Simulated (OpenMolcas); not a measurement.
Multiconfigurational calculation, with input and output: Cr³⁺

Cr³⁺, among 6 point charges of −2 e at 1.97 Å, octahedron (Oh), whose field is part of the energies. Computed at this level: state-averaged CASSCF, active space 3 electrons in the shell 3d, basis ANO-RCC-VDZP, DKH2 scalar Hamiltonian, spin-orbit coupling by RASSI with atomic mean-field integrals (OpenMolcas).

**Input**
```
&GATEWAY
Coord
1

Cr 0.0 0.0 0.0
Basis=ANO-RCC-VDZP
Group=XYZ
NoMove
AngMom=0.0 0.0 0.0
AMFI
XField
3 Angstrom 0
1.970000 0.000000 0.000000 -2.000000
0.000000 1.970000 0.000000 -2.000000
0.000000 0.000000 1.970000 -2.000000
&SEWARD
&RASSCF
FileOrb=start.orb
Symmetry=1
Spin=4
nActEl=3 0 0
Inactive=3 6
Ras2=5 0
CIRoot=10 10 1
SDav=10
CIMx=300
Iter=120 100
PrWF=0.3
OrbListing=Nothing
MaxOrb=0
>>> COPY $Project.JobIph JOB001
&RASSCF
FileOrb=start.orb
Symmetry=1
Spin=2
nActEl=3 0 0
Inactive=3 6
Ras2=5 0
CIRoot=40 40 1
SDav=40
CIMx=300
Iter=120 100
PrWF=0.3
OrbListing=Nothing
MaxOrb=0
>>> COPY $Project.JobIph JOB002
&RASSI
NrOfJobIphs=2 10 40
1 2 3 4 5 6 7 8 9 10
1 2 3 4 5 6 7 8 9 10 11 12 13 14 15 16 17 18 19 20 21 22 23 24 25 26 27
28 29 30 31 32 33 34 35 36 37 38 39 40
IphNames
JOB001
JOB002
EJob
SpinOrbit
DIPRint=1.0
SOCoupling=1000.0
Subsets=2
Property=9
'ANGMOM' 1 'ANGMOM' 2 'ANGMOM' 3 'MLTPL  1' 1 'MLTPL  1' 2 'MLTPL  1' 3
'AMFI' 1 'AMFI' 2 'AMFI' 3
SOProperty=3
'ANGMOM' 1 'ANGMOM' 2 'ANGMOM' 3
```

The file start.orb holds starting orbitals from an earlier step. A driver script formed the levels outside the program, from RASSI's spin-orbit matrix and the active-space energies, averaged over the components of each term or state.

Run as:
```bash
OMP_NUM_THREADS=1 MOLCAS_MEM=1689 MOLCAS_PROJECT=a pymolcas a.inp > a.log  # once for each step of the input, in one work folder
```

**Log (extracts)**
```
--- SEWARD ---
Basis set label: CR.ANO-RCC...5S4P2D1F.

      Electronic valence basis set:
      ------------------
      Associated Effective Charge  24.000000 au
      Associated Actual Charge     24.000000 au
      Nuclear Model: Point charge

      Shell  nPrim  nBasis  Cartesian Spherical Contaminant
         s      21       5        X
         p      15       4        X
         d      10       2                 X
         f       6       1                 X
                  Relativistic Douglas-Kroll-Hess integrals:
                    - DKH order of Hamiltonian: 2
                    - DKH order of Properties : 0
                  Atomic mean-field integrals
--- RASSCF ---
Wave function specifications:
      -----------------------------

      Number of closed shell electrons          18
      Number of electrons in active shells       3
      Max number of holes in RAS1 space          0
      Max nr of electrons in RAS3 space          0
      Number of inactive orbitals                9
      Number of active orbitals                  5
      Number of secondary orbitals              20
      Spin quantum number                      1.5
      State symmetry                             1
Orbital specifications:
      -----------------------

      Symmetry species                           1   2
                                                ag  au
      Frozen orbitals                            0   0
      Inactive orbitals                          3   6
      Active orbitals                            5   0
      RAS1 orbitals                              0   0
      RAS2 orbitals                              5   0
      RAS3 orbitals                              0   0
      Secondary orbitals                         7  13
      Deleted orbitals                           0   0
      Number of basis functions                 15  19
      Number of CSFs                            10
      Number of root(s) required                10
      Iter CI   SX   CI       RASSCF       Energy    max ROT     max BLB   max BLB  Level Ln srch  Step   QN
          iter iter root      energy       change     param      element    value   shift minimum  type update
 Nr of preliminary CI iterations:   1
      Total energies have been shifted. Add                -1000.00 au
        1   1    6    0   -57.17150549    0.00E+00  -2.21E-01*   4  10 2 -3.81E-01*  0.16   0.00    SX    NO
        2   1    6    0   -57.39321137   -2.22E-01* -3.95E-02    5  11 2  1.97E-01*  0.44   0.00    SX    NO
        3   1    6    0   -57.40976523   -1.66E-02* -1.76E-02    4  10 2 -2.91E-02*  0.35   0.00    SX    NO
        4   1    5    0   -57.41100342   -1.24E-03* -4.01E-03    6  12 2  1.61E-02*  0.38   0.00    SX    NO
        5   1    5    0   -57.41112952   -1.26E-04* -1.26E-03    6  12 2 -3.60E-03*  0.37   0.77    QN   YES
        6   1    4    0   -57.41114301   -1.35E-05*  1.07E-04    3  10 1  2.17E-04*  0.37   1.02    QN   YES
        7   1    4    0   -57.41114310   -8.73E-08* -2.53E-05    3  10 1  6.71E-05   0.37   1.26    QN   YES
        8   1    3    0   -57.41114310   -4.60E-09  -1.09E-06    6   9 2 -2.38E-06   0.37   1.01    QN   YES
      Convergence after  8 iterations
        9   1    3    0   -57.41114310   -8.19E-12  -1.09E-06    6   9 2 -3.98E-07   0.37   1.01    QN   YES
      Natural orbitals and occupation numbers for root  1
      sym 1:   1.000000   1.000000   0.000000   1.000000   0.000000
      Natural orbitals and occupation numbers for root  2
      sym 1:   0.224456   1.000000   0.224456   0.775544   0.775544
      Natural orbitals and occupation numbers for root  3
      sym 1:   0.613406   1.000000   0.386594   0.613406   0.386594
::    RASSCF root number  1 Total energy:  -1057.46381900
::    RASSCF root number  2 Total energy:  -1057.43985413
::    RASSCF root number  3 Total energy:  -1057.43985413
::    RASSCF root number  4 Total energy:  -1057.43985413
::    RASSCF root number  5 Total energy:  -1057.42141698
::    RASSCF root number  6 Total energy:  -1057.42141698
::    RASSCF root number  7 Total energy:  -1057.42141698
::    RASSCF root number  8 Total energy:  -1057.35459955
::    RASSCF root number  9 Total energy:  -1057.35459955
::    RASSCF root number 10 Total energy:  -1057.35459955
--- RASSCF ---
Wave function specifications:
      -----------------------------

      Number of closed shell electrons          18
      Number of electrons in active shells       3
      Max number of holes in RAS1 space          0
      Max nr of electrons in RAS3 space          0
      Number of inactive orbitals                9
      Number of active orbitals                  5
      Number of secondary orbitals              20
      Spin quantum number                      0.5
      State symmetry                             1
Orbital specifications:
      -----------------------

      Symmetry species                           1   2
                                                ag  au
      Frozen orbitals                            0   0
      Inactive orbitals                          3   6
      Active orbitals                            5   0
      RAS1 orbitals                              0   0
      RAS2 orbitals                              5   0
      RAS3 orbitals                              0   0
      Secondary orbitals                         7  13
      Deleted orbitals                           0   0
      Number of basis functions                 15  19
      Number of CSFs                            40
      Number of root(s) required                40
      Iter CI   SX   CI       RASSCF       Energy    max ROT     max BLB   max BLB  Level Ln srch  Step   QN
          iter iter root      energy       change     param      element    value   shift minimum  type update
 Nr of preliminary CI iterations:   1
      Total energies have been shifted. Add                -1000.00 au
        1   1    3    0   -57.29616070    0.00E+00   1.59E-02    8  15 1 -1.42E-02*  0.37   0.00    SX    NO
        2   1    5    0   -57.29720289   -1.04E-03*  1.40E-03    6  10 2 -1.37E-02*  0.35   0.00    SX    NO
        3   1    5    0   -57.29728542   -8.25E-05*  1.45E-03    1  10 2 -1.44E-03*  0.35   0.00    SX    NO
        4   1    5    0   -57.29729280   -7.38E-06*  1.80E-04    6  10 2 -1.23E-03*  0.35   0.00    SX    NO
        5   1    4    0   -57.29729350   -7.05E-07* -1.08E-04    6  10 2  2.13E-04*  0.35   0.81    QN   YES
        6   1    4    0   -57.29729358   -7.81E-08* -1.79E-05    3  10 1 -1.90E-05   0.35   1.09    QN   YES
        7   1    3    0   -57.29729358   -1.51E-09  -1.32E-06    3  10 1 -4.46E-06   0.35   1.09    QN   YES
      Convergence after  7 iterations
        8   1    3    0   -57.29729358   -1.84E-11  -1.32E-06    6   7 2  2.20E-07   0.35   1.09    QN   YES
      Natural orbitals and occupation numbers for root  1
      sym 1:   0.954557   0.902348   0.093151   0.992910   0.057034
      Natural orbitals and occupation numbers for root  2
      sym 1:   0.945320   0.997529   0.057034   0.906966   0.093151
      Natural orbitals and occupation numbers for root  3
      sym 1:   0.873000   0.927381   0.091808   0.965596   0.142215
::    RASSCF root number  1 Total energy:  -1057.37481220
::    RASSCF root number  2 Total energy:  -1057.37481220
::    RASSCF root number  3 Total energy:  -1057.37115633
::    RASSCF root number  4 Total energy:  -1057.37115633
::    RASSCF root number  5 Total energy:  -1057.37115633
::    RASSCF root number  6 Total energy:  -1057.36153290
::    RASSCF root number  7 Total energy:  -1057.35463309
::    RASSCF root number  8 Total energy:  -1057.35463309
::    RASSCF root number  9 Total energy:  -1057.35463309
::    RASSCF root number 10 Total energy:  -1057.34180954
::    RASSCF root number 11 Total energy:  -1057.34180954
::    RASSCF root number 12 Total energy:  -1057.34180954
::    RASSCF root number 13 Total energy:  -1057.34050279
::    RASSCF root number 14 Total energy:  -1057.34050279
::    RASSCF root number 15 Total energy:  -1057.34050279
::    RASSCF root number 16 Total energy:  -1057.33167963
::    RASSCF root number 17 Total energy:  -1057.33167963
::    RASSCF root number 18 Total energy:  -1057.32136976
::    RASSCF root number 19 Total energy:  -1057.32136976
::    RASSCF root number 20 Total energy:  -1057.32136976
::    RASSCF root number 21 Total energy:  -1057.31519956
::    RASSCF root number 22 Total energy:  -1057.31519956
::    RASSCF root number 23 Total energy:  -1057.31519956
::    RASSCF root number 24 Total energy:  -1057.30807160
::    RASSCF root number 25 Total energy:  -1057.30807160
::    RASSCF root number 26 Total energy:  -1057.30807160
::    RASSCF root number 27 Total energy:  -1057.29170891
::    RASSCF root number 28 Total energy:  -1057.29170891
::    RASSCF root number 29 Total energy:  -1057.25759778
::    RASSCF root number 30 Total energy:  -1057.25462991
--- RASSI ---
SPIN-FREE ENERGIES:
  (Shifted by EMIN (a.u.) =      -1057.4638190032)

 SF State       Relative EMIN(au)   Rel lowest level(eV)    D:o, cm**(-1)      L_eff

     1             0.0000000000        0.0000000000              0.0000         3.0
     2             0.0239648767        0.6521175156           5259.6825         3.0
     3             0.0239648767        0.6521175156           5259.6825         3.0
     4             0.0239648767        0.6521175156           5259.6825         3.0
     5             0.0424020193        1.1538177261           9306.1676         3.0
     6             0.0424020193        1.1538177261           9306.1676         3.0
     7             0.0424020193        1.1538177261           9306.1676         3.0
    11             0.0890068072        2.4219986079          19534.7362         4.0
    12             0.0890068072        2.4219986079          19534.7362         4.0
    13             0.0926626739        2.5214798108          20337.1062         4.1
    14             0.0926626739        2.5214798108          20337.1062         4.1
    15             0.0926626739        2.5214798108          20337.1062         4.1
    16             0.1022861023        2.7833466376          22449.2046         4.0
    17             0.1091859135        2.9711000636          23963.5381         3.7
    18             0.1091859135        2.9711000636          23963.5381         3.7
    19             0.1091859135        2.9711000636          23963.5381         3.7
     8             0.1092194493        2.9720126217          23970.8984         1.1
     9             0.1092194493        2.9720126217          23970.8984         1.1
    10             0.1092194493        2.9720126217          23970.8984         1.1
    20             0.1220094614        3.3200465804          26777.9816         4.5
    21             0.1220094614        3.3200465804          26777.9816         4.5
    22             0.1220094614        3.3200465804          26777.9816         4.5
    23             0.1233162154        3.3556051679          27064.7809         3.9
    24             0.1233162154        3.3556051679          27064.7809         3.9
    25             0.1233162154        3.3556051679          27064.7809         3.9
    26             0.1321393757        3.5956955898          29001.2408         3.9
    27             0.1321393757        3.5956955898          29001.2408         3.9
    28             0.1424492420        3.8762413454          31263.9949         3.5
    29             0.1424492420        3.8762413454          31263.9949         3.5
    30             0.1424492420        3.8762413454          31263.9949         3.5
    31             0.1486194401        4.0441409872          32618.1968         4.7
    32             0.1486194401        4.0441409872          32618.1968         4.7
    33             0.1486194401        4.0441409872          32618.1968         4.7
    34             0.1557474077        4.2381028684          34182.6049         3.2
    35             0.1557474077        4.2381028684          34182.6049         3.2
    36             0.1557474077        4.2381028684          34182.6049         3.2
    37             0.1721100966        4.6833543147          37773.8000         3.6
    38             0.1721100966        4.6833543147          37773.8000         3.6
    39             0.2062212210        5.6115652956          45260.3264         3.0
    40             0.2091890915        5.6923251683          45911.6988         3.0
Eigenvalues of complex Hamiltonian:
   -----------------------------------
  (Shifted by EMIN (a.u.) =      -1057.4638190032)

 SO State       Relative EMIN(au)   Rel lowest level(eV)    D:o, cm**(-1)     J-value

     1            -0.0001672737        0.0000000000              0.0000         2.6
     2            -0.0001672737        0.0000000000              0.0000         2.7
     3            -0.0001672737        0.0000000000              0.0000         2.7
     4            -0.0001672737        0.0000000000              0.0000         2.6
     5             0.0233636721        0.6403096542           5164.4456         2.5
     6             0.0233636721        0.6403096542           5164.4456         2.5
     7             0.0237120795        0.6497903031           5240.9122         2.7
     8             0.0237120795        0.6497903031           5240.9122         2.7
     9             0.0237120795        0.6497903031           5240.9122         2.7
    10             0.0237120795        0.6497903031           5240.9122         2.6
    11             0.0240700349        0.6595307656           5319.4744         2.7
    12             0.0240700349        0.6595307656           5319.4744         2.9
    13             0.0240700349        0.6595307656           5319.4744         2.7
    14             0.0240700349        0.6595307656           5319.4744         2.9
    15             0.0242408699        0.6641794208           5356.9683         2.9
    16             0.0242408699        0.6641794208           5356.9683         2.9
    17             0.0414142669        1.1314913610           9126.0933         2.3
    18             0.0414142669        1.1314913610           9126.0933         2.3
    19             0.0415600779        1.1354590810           9158.0951         2.4
    20             0.0415600779        1.1354590810           9158.0951         2.4
    21             0.0415600779        1.1354590810           9158.0951         2.5
    22             0.0415600779        1.1354590810           9158.0951         2.5
    23             0.0430959491        1.1772522640           9495.1799         3.4
    24             0.0430959491        1.1772522640           9495.1799         3.4
    25             0.0430959491        1.1772522640           9495.1799         2.8
    26             0.0430959491        1.1772522640           9495.1799         2.8
    27             0.0439920497        1.2016364053           9691.8512         3.4
    28             0.0439920497        1.2016364053           9691.8512         3.4
    29             0.0888167417        2.4213784118          19529.7340         3.1
    30             0.0888167417        2.4213784118          19529.7340         3.1
    31             0.0888167417        2.4213784118          19529.7340         3.2
    32             0.0888167417        2.4213784118          19529.7340         3.2
    33             0.0924632429        2.5206047642          20330.0485         3.6
    34             0.0924632429        2.5206047642          20330.0485         3.6
    35             0.0924632429        2.5206047642          20330.0485         3.3
    36             0.0924632429        2.5206047642          20330.0485         3.3
    37             0.0929769237        2.5345827309          20442.7884         3.1
    38             0.0929769237        2.5345827309          20442.7884         3.1
    39             0.1025063612        2.7938919340          22534.2581         3.4
    40             0.1025063612        2.7938919340          22534.2581         3.4
    41             0.1080421530        2.9445285039          23749.2240         0.6
Weights of the five most important spin-orbit-free states for each spin-orbit state.

 SO State  Total energy (au)           Spin-free states, spin, and weights
 -------------------------------------------------------------------------------------------------------
    1        -0.000167       1 1.5  0.9942    4 1.5  0.0026    3 1.5  0.0021    2 1.5  0.0009   18 0.5  0.0002
    2        -0.000167       1 1.5  0.9942    4 1.5  0.0026    2 1.5  0.0020    3 1.5  0.0009   17 0.5  0.0001
    3        -0.000167       1 1.5  0.9942    3 1.5  0.0028    2 1.5  0.0014    4 1.5  0.0012   17 0.5  0.0001
    4        -0.000167       1 1.5  0.9942    2 1.5  0.0030    3 1.5  0.0016    4 1.5  0.0009   19 0.5  0.0001
    5         0.023364       3 1.5  0.3327    4 1.5  0.3327    2 1.5  0.3327    5 1.5  0.0006    6 1.5  0.0006
    6         0.023364       2 1.5  0.3327    3 1.5  0.3327    4 1.5  0.3327    7 1.5  0.0006    5 1.5  0.0006
    7         0.023712       4 1.5  0.5861    3 1.5  0.2179    2 1.5  0.1832    1 1.5  0.0053    6 1.5  0.0027
    8         0.023712       3 1.5  0.5841    4 1.5  0.3116    2 1.5  0.0915    1 1.5  0.0053    5 1.5  0.0025
    9         0.023712       2 1.5  0.4784    3 1.5  0.4161    4 1.5  0.0927    1 1.5  0.0053    5 1.5  0.0026
   10         0.023712       2 1.5  0.5632    4 1.5  0.3258    3 1.5  0.0982    1 1.5  0.0053    7 1.5  0.0029
   11         0.024070       4 1.5  0.4093    3 1.5  0.3106    2 1.5  0.2707    7 1.5  0.0036    6 1.5  0.0034
   12         0.024070       2 1.5  0.3935    3 1.5  0.3374    4 1.5  0.2598    5 1.5  0.0037    6 1.5  0.0030
```

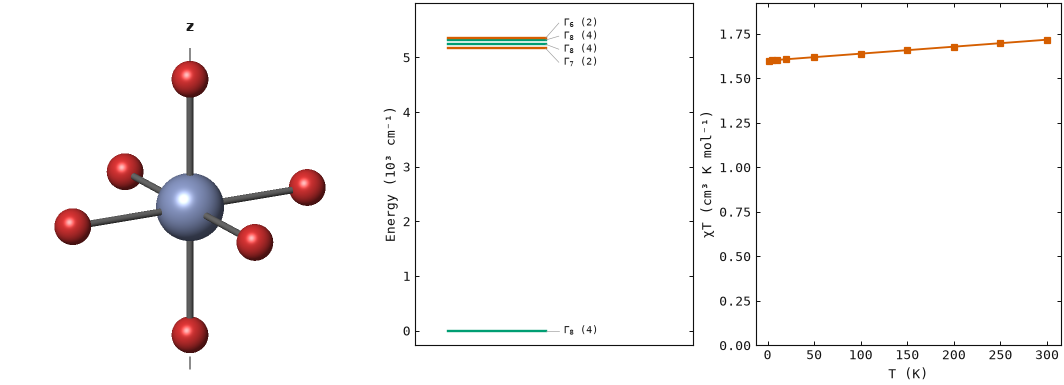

Fig. 1: Cr³⁺ (3d³) among 6 point charges of −2 e at 1.97 Å, arranged as: octahedron (Oh), with its levels and susceptibility. Labels give the representation in O, Td, D4 or D3 as the site allows (double group for half-integer spin) where it could be assigned and, in brackets, the degeneracy; spin-free states, where drawn, share the zero of the spin-orbit levels. Powder susceptibility by Van Vleck's formula. The ground level is Γ₈, 4-fold degenerate, 100 % from states of spin multiplicity 4. The next level lies at 5,160 cm⁻¹ (Γ₇). χT is 1.60 cm³ K mol⁻¹ at 2 K and 1.72 at 300 K, an effective moment of 3.71 μB.

**Key numbers**

- outcome: converged
- energy of the lowest spin-free term: −1057.46382 hartree
- energy of the lowest spin-orbit level: −1057.46399 hartree
- largest spread among components of a term: 0.0 cm⁻¹
- hardware: 1 CPU thread, shared host
- wall time: 8.6 s

**Remarks**

Without dynamic correlation the splittings between terms come out too large, often by 20 to 50 %. Limits: point charges lack covalency, field too small at true ligand charges.
